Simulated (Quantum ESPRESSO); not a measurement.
# NaCoO2: deformation potentials from strained cells

Wanted: volume and shear deformation potentials of NaCoO2, with elastic constants from the same runs. The cell was relaxed beforehand at this level; its volume lies 12.7 % under that of the starting entry.

Program: Quantum ESPRESSO 7.5. Level of theory: DFT PBEsol, scalar-relativistic, plane waves, PseudoDojo stringent norm-conserving pseudopotentials. Results are calculated unless marked as measured.

### Step 1. Set-up

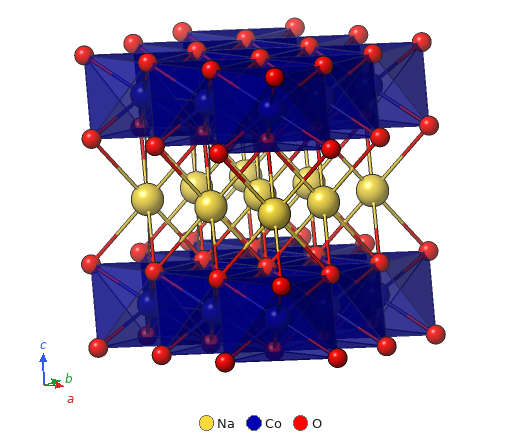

The cell as given, slightly off an axis (sodium yellow, cobalt blue, oxygen red). 2×2×1 cells are drawn. Some periodic images of atoms are drawn too.

### Step 2. Ground state

The self-consistent density of the unstrained cell, on which its band runs build.

Input file scf.in:

```
&CONTROL
  calculation = 'scf'
  prefix      = 'x'
  outdir      = './tmp'
  pseudo_dir  = './pseudo'
  tprnfor     = .true.
  tstress     = .true.
/
&SYSTEM
  ibrav       = 0
  nat         = 4
  ntyp        = 3
  ecutwfc     = 104.0
  occupations = 'fixed'
  nbnd        = 21
/
&ELECTRONS
  conv_thr         = 1.0d-12
  mixing_beta      = 0.7
  electron_maxstep = 100
/
ATOMIC_SPECIES
 Na     22.9898  Na.upf
 Co     58.9332  Co.upf
 O      15.9990  O.upf
CELL_PARAMETERS angstrom
     2.860070020    0.000000000    0.000000000
    -1.430035010    2.476893293    0.000000000
     0.000000000    0.000000000    5.323643106
ATOMIC_POSITIONS crystal
 Na     0.000000000   0.000000000   0.500000000
 Co     0.000000000   0.000000000   0.000000000
 O      0.333333333   0.666666667   0.184570054
 O      0.666666667   0.333333333   0.815429946
K_POINTS automatic
 9 9 4 0 0 0
```

Launch:

```
$ OMP_NUM_THREADS=1 mpirun -n 4 pw.x -nk 4 -in scf.in > scf.out
```

The log of the run:

```text
Program PWSCF v.7.5

     This program is part of the open-source Quantum ESPRESSO suite
     for quantum simulation of materials; please cite
         "P. Giannozzi et al., J. Phys.:Condens. Matter 21 395502 (2009);
         "P. Giannozzi et al., J. Phys.:Condens. Matter 29 465901 (2017);
         "P. Giannozzi et al., J. Chem. Phys. 152 154105 (2020);
     in publications or presentations arising from this work. More details at

     Message from routine setup:
[...]
Total force =     0.000012     Total SCF correction =     0.000000

     Computing stress (Cartesian axis) and pressure

          total   stress  (Ry/bohr**3)                   (kbar)     P=       -0.41
  -0.00000250  -0.00000000   0.00000000           -0.37       -0.00        0.00
   0.00000000  -0.00000250   0.00000000            0.00       -0.37        0.00
   0.00000000   0.00000000  -0.00000334            0.00        0.00       -0.49

     Writing all to output data dir ./tmp/x.save/ :
     XML data file, charge density, pseudopotentials, collected wavefunctions

   JOB DONE.
[key lines of the parts left out:]
!    total energy              =    -464.94745593 Ry
convergence has been achieved in  14 iterations
```

Run time: 25 s. Hardware: 4 MPI ranks of Arm Neoverse V1, shared host; peak memory 0.09 GiB.

This run has no spin polarisation, although Co can carry a moment.

A gap read on the k-mesh alone can miss the band edges.

This step gave:

* free energy: -6325.9324 eV
* energy per atom: -1581.4831 eV
* volume per atom: 9.428 Å³
* pressure: -0.041 GPa
* gap on the ground-state mesh: 0.8870 eV

At this level the gap is 0.89 eV on the k-mesh of the self-consistent run, which can miss the band edges.

### Step 3. Effective masses

Central differences along 13 directions give the curvature at each extremum. Two step lengths are used, which the caption names.

Input file bands.in:

```
&CONTROL
  verbosity = 'high'
  calculation = 'bands'
  prefix      = 'x'
  outdir      = './tmp'
  pseudo_dir  = './pseudo'
/
&SYSTEM
  nbnd = 29
  ibrav       = 0
  nat         = 4
  ntyp        = 3
  ecutwfc     = 104.0
  occupations = 'fixed'
/
&ELECTRONS
  diago_full_acc = .true.
  diago_thr_init = 1.0d-9
  conv_thr         = 1.0d-12
  mixing_beta      = 0.7
  electron_maxstep = 100
/
ATOMIC_SPECIES
 Na     22.9898  Na.upf
 Co     58.9332  Co.upf
 O      15.9990  O.upf
CELL_PARAMETERS angstrom
     2.860070020    0.000000000    0.000000000
    -1.430035010    2.476893293    0.000000000
     0.000000000    0.000000000    5.323643106
ATOMIC_POSITIONS crystal
 Na     0.000000000   0.000000000   0.500000000
 Co     0.000000000   0.000000000   0.000000000
 O      0.333333333   0.666666667   0.184570054
 O      0.666666667   0.333333333   0.815429946
K_POINTS crystal
 159
   0.000000000  0.266062565  0.331927312 1
   0.018207771  0.256958679  0.331927312 1
   0.000000000  0.281830957  0.331927312 1
   0.000000000  0.266062565  0.365818676 1
   0.012874839  0.270775083  0.331927312 1
   0.012874839  0.248475208  0.331927312 1
   0.012874839  0.259625146  0.355892125 1
   0.012874839  0.259625146  0.307962498 1
      [... 151 more points cut here ...]
```

Launch:

```
$ OMP_NUM_THREADS=1 mpirun -n 4 pw.x -nk 4 -in bands.in > bands.out
```

The log of the run:

```text
[banner, memory and clock lines left out]
Program PWSCF v.7.5

     Atomic positions and unit cell read from directory:
     ./tmp/x.save/

     Message from routine setup:
     using ibrav=0 with symmetry is DISCOURAGED, use correct ibrav instead

     G-vector sticks info

     bravais-lattice index     =            0
     lattice parameter (alat)  =       5.4047  a.u.
     unit-cell volume          =     254.5010 (a.u.)^3
     number of atoms/cell      =            4
     number of atomic types    =            3
     number of electrons       =        38.00
[...]
k = 0.0000 0.3254 0.1783 (  4562 PWs)   bands (ev):

[...]
22.9805  25.0012  27.0033  28.9684  29.0728

          k = 0.0000 0.3072 0.1965 (  4557 PWs)   bands (ev):

[...]
22.9746  25.1255  27.0560  29.0330  29.0390

     [... levels at further points cut ...]
          k = 0.1216 0.1532-0.2896 (  4547 PWs)   bands (ev):

[...]
-8.6061  -7.3419   4.8674   5.0121   5.6708   7.2132   7.7993   7.9887
    10.1751  10.3664  11.0321  12.2452  12.8060  16.3649  19.0256  21.2931
    24.4817  27.0074  27.2283  28.5305  29.1929

     XML data file, pseudopotentials, collected wavefunctions
```

Wall time 40 s (4 MPI ranks); peak memory 0.09 GiB; 2.7 min of CPU time.

This step gave:

| Property | Result |
| --- | --- |
| gap | 0.7688 eV |
| least direct gap at the extrema | 0.817 eV |

Principal masses from central differences at 0.008 and 0.03 1/Å; none where several bands meet, where no mass tensor could be fitted or where the gap at the point is too small for a parabola; 0.04 and 0.08 1/Å away from Γ, extrapolated to zero step, since the plane-wave count jumps with k; further search points (duplicates, points on the flank of a listed extremum, points without a mass tensor) are left out. Band extrema:

```
      band          point  k1      k2      k3  valleys in the zone  degeneracy  E - E_VBM (eV)  direct gap there (eV)  m1 (m_e)  m2 (m_e)  m3 (m_e)  DOS mass of one valley (m_e)  conductivity mass (m_e)  non-parabolicity (1/eV)
conduction  (0,0.27,0.33)   0  0.2661  0.3319                    6           1          0.7688                  0.817     0.619      1.28      1.43                          1.04                     0.97                        -
   valence  (0,0.18,0.44)   0   0.185  0.4385                    6           1               0                  1.037      1.75      4.37      12.9                          4.63                     3.42                        -
```

The refined gap is 0.769 eV, 118 meV under the value on the ground-state mesh, which misses an extremum.

### Step 4. Ground state of the strained cell: uniform, +1 %

Uniform scaling of the cell gives the volume potentials and the stiffness against it.

The cell differs from the one that the last finished run ended in (a 2.860 → 2.889 Å, b 2.860 → 2.889 Å, c 5.324 → 5.377 Å).

Input file relax.in:

```
&CONTROL
  calculation   = 'relax'
  prefix        = 'x'
  outdir        = './tmp'
  pseudo_dir    = './pseudo'
  tprnfor       = .true.
  tstress       = .true.
  forc_conv_thr = 1.5d-04
  etot_conv_thr = 1.0d-06
  nstep         = 40
/
&SYSTEM
  ibrav       = 0
  nat         = 4
  ntyp        = 3
  ecutwfc     = 104.0
  occupations = 'fixed'
  nbnd        = 21
/
&ELECTRONS
  conv_thr         = 1.0d-10
  mixing_beta      = 0.7
  electron_maxstep = 100
/
&IONS
/
ATOMIC_SPECIES
 Na     22.9898  Na.upf
 Co     58.9332  Co.upf
 O      15.9990  O.upf
CELL_PARAMETERS angstrom
     2.888670720    0.000000000    0.000000000
    -1.444335360    2.501662226    0.000000000
     0.000000000    0.000000000    5.376879537
ATOMIC_POSITIONS crystal
 Na     0.000000000   0.000000000   0.500000000
 Co     0.000000000   0.000000000   0.000000000
 O      0.333333333   0.666666667   0.184570054
 O      0.666666667   0.333333333   0.815429946
K_POINTS automatic
 9 9 4 0 0 0
```

Launch:

```
$ OMP_NUM_THREADS=1 mpirun -n 4 pw.x -nk 4 -in relax.in > relax.out
```

The log of the run:

```text
[banner, memory and clock lines left out]
Program PWSCF v.7.5

     Message from routine setup:
     using ibrav=0 with symmetry is DISCOURAGED, use correct ibrav instead

     G-vector sticks info

     bravais-lattice index     =            0
     lattice parameter (alat)  =       5.4588  a.u.
     unit-cell volume          =     262.2126 (a.u.)^3
     number of atoms/cell      =            4
     number of atomic types    =            3
     number of electrons       =        38.00
[...]
bfgs converged in   5 scf cycles and   4 bfgs steps
     (criteria: energy <  1.0E-06 Ry, force <  1.5E-04 Ry/Bohr)

     End of BFGS Geometry Optimization

     Final energy             =    -464.9463628093 Ry

     File ./tmp/x.bfgs deleted, as requested
Begin final coordinates

ATOMIC_POSITIONS (crystal)
[...]
O                0.3333333330        0.6666666670        0.1818883756
O                0.6666666670        0.3333333330        0.8181116244
End final coordinates

     XML data file, charge density, pseudopotentials, collected wavefunctions
[key lines of the parts left out:]
!    total energy              =    -464.94636281 Ry
convergence has been achieved in   4 iterations
```

Wall time 76 s (4 MPI ranks); peak memory 0.17 GiB.

The steps of the relaxation:

```
step  energy less that of the first step (eV)  largest force (eV/Å)
   1                                   0.0000                0.2590
   2                                  -0.0023                0.1637
   3                                  -0.0036                0.0582
   4                                  -0.0037                0.0003
   5                                  -0.0037                0.0002
```

The atoms that moved most (Å):

```
atom     dx     dy      dz  length
  O4  0.000  0.000   0.014   0.014
  O3  0.000  0.000  -0.014   0.014
```

The relaxed structure:

```cif
data_structure
_symmetry_space_group_name_H-M 'P 1'
_symmetry_Int_Tables_number 1
_cell_length_a 2.8887
_cell_length_b 2.8887
_cell_length_c 5.3769
_cell_angle_alpha 90.000
_cell_angle_beta 90.000
_cell_angle_gamma 120.000
_cell_volume 38.86
loop_
_atom_site_label
_atom_site_type_symbol
_atom_site_fract_x
_atom_site_fract_y
_atom_site_fract_z
_atom_site_occupancy
Na1 Na 0.00000 0.00000 0.50000 1
Co2 Co 0.00000 0.00000 0.00000 1
O3 O 0.33333 0.66667 0.18189 1
O4 O 0.66667 0.33333 0.81811 1
```

The relaxation ends 0.9 meV an atom lower, with a largest force of 1.7e-4 eV/Å.

### Step 5. Strained cell: uniform, +1 %

The levels at the band extrema in this cell.

Input file bands.in:

```
&CONTROL
  verbosity = 'high'
  calculation   = 'bands'
  prefix        = 'x'
  outdir        = './tmp'
  pseudo_dir    = './pseudo'
/
&SYSTEM
  nbnd = 26
  ibrav       = 0
  nat         = 4
  ntyp        = 3
  ecutwfc     = 104.0
  occupations = 'fixed'
/
&ELECTRONS
  diago_full_acc = .true.
  diago_thr_init = 1.0d-9
  conv_thr         = 1.0d-10
  mixing_beta      = 0.7
  electron_maxstep = 100
/
ATOMIC_SPECIES
 Na     22.9898  Na.upf
 Co     58.9332  Co.upf
 O      15.9990  O.upf
CELL_PARAMETERS angstrom
     2.888670720    0.000000000    0.000000000
    -1.444335360    2.501662226    0.000000000
     0.000000000    0.000000000    5.376879537
ATOMIC_POSITIONS crystal
 Na     0.000000000   0.000000000   0.500000000
 Co     0.000000000   0.000000000   0.000000000
 O      0.333333333   0.666666667   0.181888376
 O      0.666666667   0.333333333   0.818111624
K_POINTS crystal
 6
  -0.266062565  0.266062565 -0.331927312 1
   0.000000000 -0.266062565 -0.331927312 1
  -0.266062565  0.000000000  0.331927312 1
  -0.185021868  0.185021868 -0.438477717 1
   0.000000000 -0.185021868 -0.438477717 1
  -0.185021868  0.000000000  0.438477717 1
```

Launch:

```
$ OMP_NUM_THREADS=1 mpirun -n 4 pw.x -nk 4 -in bands.in > bands.out
```

The log of the run:

```text
[banner, memory and clock lines left out]
Program PWSCF v.7.5

     Atomic positions and unit cell read from directory:
     ./tmp/x.save/

     Message from routine setup:
     using ibrav=0 with symmetry is DISCOURAGED, use correct ibrav instead

     G-vector sticks info

     bravais-lattice index     =            0
     lattice parameter (alat)  =       5.4588  a.u.
     unit-cell volume          =     262.2126 (a.u.)^3
     number of atoms/cell      =            4
     number of atomic types    =            3
     number of electrons       =        38.00
[...]
k = 0.0000-0.3072-0.1783 (  4691 PWs)   bands (ev):

[...]
22.3846  24.4438

          k =-0.2661-0.1536 0.1783 (  4691 PWs)   bands (ev):

[...]
22.3846  24.4438

          k =-0.1850 0.1068-0.2356 (  4687 PWs)   bands (ev):

[...]
23.4822  25.7098

     [... levels at further points cut ...]
          k =-0.1850-0.1068 0.2356 (  4687 PWs)   bands (ev):

[...]
-8.8775  -7.6418   4.4522   4.7665   5.3554   6.5947   7.5285   7.6335
     9.6843  10.0433  10.6107  11.6065  12.3621  15.7432  18.5042  20.8466
    23.4822  25.7098

     XML data file, pseudopotentials, collected wavefunctions
```

Run time: 2.5 s. Hardware: 4 MPI ranks; peak memory 0.17 GiB.

From the highest filled level of the list; bands 1 to 19 are filled. Levels at the listed points:

```
     k1       k2       k3  band 17 (eV)  band 18 (eV)  band 19 (eV)  band 20 (eV)  band 21 (eV)  band 22 (eV)
-0.2661   0.2661  -0.3319       -0.9362       -0.4238       -0.0608        0.7137         1.691         5.573
      0  -0.2661  -0.3319       -0.9362       -0.4238       -0.0608        0.7137         1.691         5.573
-0.2661        0   0.3319       -0.9362       -0.4238       -0.0608        0.7137         1.691         5.573
 -0.185    0.185  -0.4385       -0.9264       -0.5675             0        0.9958         1.751         5.132
      0   -0.185  -0.4385       -0.9264       -0.5675             0        0.9958         1.751         5.132
 -0.185        0   0.4385       -0.9264       -0.5675             0        0.9958         1.751         5.132
```

### Step 6. Ground state of the strained cell: uniform, -1 %

The same strain reversed: the difference of the two runs gives the linear term.

The cell differs from the one that the last finished run ended in (a 2.889 → 2.831 Å, b 2.889 → 2.831 Å, c 5.377 → 5.270 Å).

relax.in: that of step 4 with these lines changed.

```diff
@@ -31,5 +31,5 @@
 CELL_PARAMETERS angstrom
-     2.888670720    0.000000000    0.000000000
-    -1.444335360    2.501662226    0.000000000
-     0.000000000    0.000000000    5.376879537
+     2.831469319    0.000000000    0.000000000
+    -1.415734660    2.452124360    0.000000000
+     0.000000000    0.000000000    5.270406675
 ATOMIC_POSITIONS crystal
```

Launch:

```
$ OMP_NUM_THREADS=1 mpirun -n 4 pw.x -nk 4 -in relax.in > relax.out
```

The log of the run:

```text
[banner, memory and clock lines left out]
Program PWSCF v.7.5

     Message from routine setup:
     using ibrav=0 with symmetry is DISCOURAGED, use correct ibrav instead

     G-vector sticks info

     bravais-lattice index     =            0
     lattice parameter (alat)  =       5.3507  a.u.
     unit-cell volume          =     246.9421 (a.u.)^3
     number of atoms/cell      =            4
     number of atomic types    =            3
     number of electrons       =        38.00
[...]
bfgs converged in   5 scf cycles and   4 bfgs steps
     (criteria: energy <  1.0E-06 Ry, force <  1.5E-04 Ry/Bohr)

     End of BFGS Geometry Optimization

     Final energy             =    -464.9462637230 Ry

     File ./tmp/x.bfgs deleted, as requested
Begin final coordinates

ATOMIC_POSITIONS (crystal)
[...]
O                0.3333333330        0.6666666670        0.1872393796
O                0.6666666670        0.3333333330        0.8127606204
End final coordinates

     XML data file, charge density, pseudopotentials, collected wavefunctions
[key lines of the parts left out:]
!    total energy              =    -464.94626372 Ry
convergence has been achieved in   4 iterations
```

Elapsed: 74 s, on 4 MPI ranks; peak memory 0.17 GiB.

Relaxation path:

```
step  energy less that of the first step (eV)  largest force (eV/Å)
   1                                   0.0000                0.2887
   2                                  -0.0027                0.1662
   3                                  -0.0040                0.0325
   4                                  -0.0041                0.0002
   5                                  -0.0041                0.0001
```

The atoms that moved most (Å):

```
atom     dx     dy      dz  length
  O3  0.000  0.000   0.014   0.014
  O4  0.000  0.000  -0.014   0.014
```

Final coordinates:

```cif
data_structure
_symmetry_space_group_name_H-M 'P 1'
_symmetry_Int_Tables_number 1
_cell_length_a 2.8315
_cell_length_b 2.8315
_cell_length_c 5.2704
_cell_angle_alpha 90.000
_cell_angle_beta 90.000
_cell_angle_gamma 120.000
_cell_volume 36.59
loop_
_atom_site_label
_atom_site_type_symbol
_atom_site_fract_x
_atom_site_fract_y
_atom_site_fract_z
_atom_site_occupancy
Na1 Na 0.00000 0.00000 0.50000 1
Co2 Co 0.00000 0.00000 0.00000 1
O3 O 0.33333 0.66667 0.18724 1
O4 O 0.66667 0.33333 0.81276 1
```

The relaxation ends 1.0 meV an atom lower, with a largest force of 9.8e-5 eV/Å.

### Step 7. Strained cell: uniform, -1 %

bands.in: that of step 5 with these lines changed.

```diff
@@ -27,5 +27,5 @@
 CELL_PARAMETERS angstrom
-     2.888670720    0.000000000    0.000000000
-    -1.444335360    2.501662226    0.000000000
-     0.000000000    0.000000000    5.376879537
+     2.831469319    0.000000000    0.000000000
+    -1.415734660    2.452124360    0.000000000
+     0.000000000    0.000000000    5.270406675
 ATOMIC_POSITIONS crystal
@@ -33,4 +33,4 @@
  Co     0.000000000   0.000000000   0.000000000
- O      0.333333333   0.666666667   0.181888376
- O      0.666666667   0.333333333   0.818111624
+ O      0.333333333   0.666666667   0.187239380
+ O      0.666666667   0.333333333   0.812760620
 K_POINTS crystal
```

Launch:

```
$ OMP_NUM_THREADS=1 mpirun -n 4 pw.x -nk 4 -in bands.in > bands.out
```

The log of the run:

```text
[banner, memory and clock lines left out]
Program PWSCF v.7.5

     Atomic positions and unit cell read from directory:
     ./tmp/x.save/

     Message from routine setup:
     using ibrav=0 with symmetry is DISCOURAGED, use correct ibrav instead

     G-vector sticks info

     bravais-lattice index     =            0
     lattice parameter (alat)  =       5.3507  a.u.
     unit-cell volume          =     246.9421 (a.u.)^3
     number of atoms/cell      =            4
     number of atomic types    =            3
     number of electrons       =        38.00
[...]
k = 0.0000-0.3072-0.1783 (  4425 PWs)   bands (ev):

[...]
23.8213  25.7740

          k =-0.2661-0.1536 0.1783 (  4425 PWs)   bands (ev):

[...]
23.8213  25.7740

          k =-0.1850 0.1068-0.2356 (  4419 PWs)   bands (ev):

[...]
24.7919  27.0546

     [... levels at further points cut ...]
          k =-0.1850-0.1068 0.2356 (  4419 PWs)   bands (ev):

[...]
-8.2184  -7.0041   5.0960   5.4110   6.0880   7.3155   8.3071   8.3740
    10.5057  10.9221  11.4970  12.5771  13.3266  17.2387  19.9036  22.0986
    24.7919  27.0546

     XML data file, pseudopotentials, collected wavefunctions
```

The job ended after 2.6 s (4 MPI ranks; peak memory 0.17 GiB; 10 s of CPU time).

From the highest filled level of the list; bands 1 to 19 are filled. Levels at the listed points:

```
     k1       k2       k3  band 17 (eV)  band 18 (eV)  band 19 (eV)  band 20 (eV)  band 21 (eV)  band 22 (eV)
-0.2661   0.2661  -0.3319        -1.026       -0.4124       -0.0352        0.8269         1.769          6.18
      0  -0.2661  -0.3319        -1.026       -0.4124       -0.0352        0.8269         1.769          6.18
-0.2661        0   0.3319        -1.026       -0.4124       -0.0352        0.8269         1.769          6.18
 -0.185    0.185  -0.4385       -0.9912       -0.5748             0          1.08          1.83         5.742
      0   -0.185  -0.4385       -0.9912       -0.5748             0          1.08          1.83         5.742
 -0.185        0   0.4385       -0.9912       -0.5748             0          1.08          1.83         5.742
```

[end of part 1 of 3]

[Launcher and loader lines and one remark on files are left out of these logs.]

[Logs are printed without paths, hosts, clocks, repeated set-up lines and the standing remarks that a program may print on its own settings, such as how far it seeks lower states.]

[Hosts, paths, dates, database ids (printed as entryN), source tags and the programs' standing remarks are cut or masked in the printed files.]
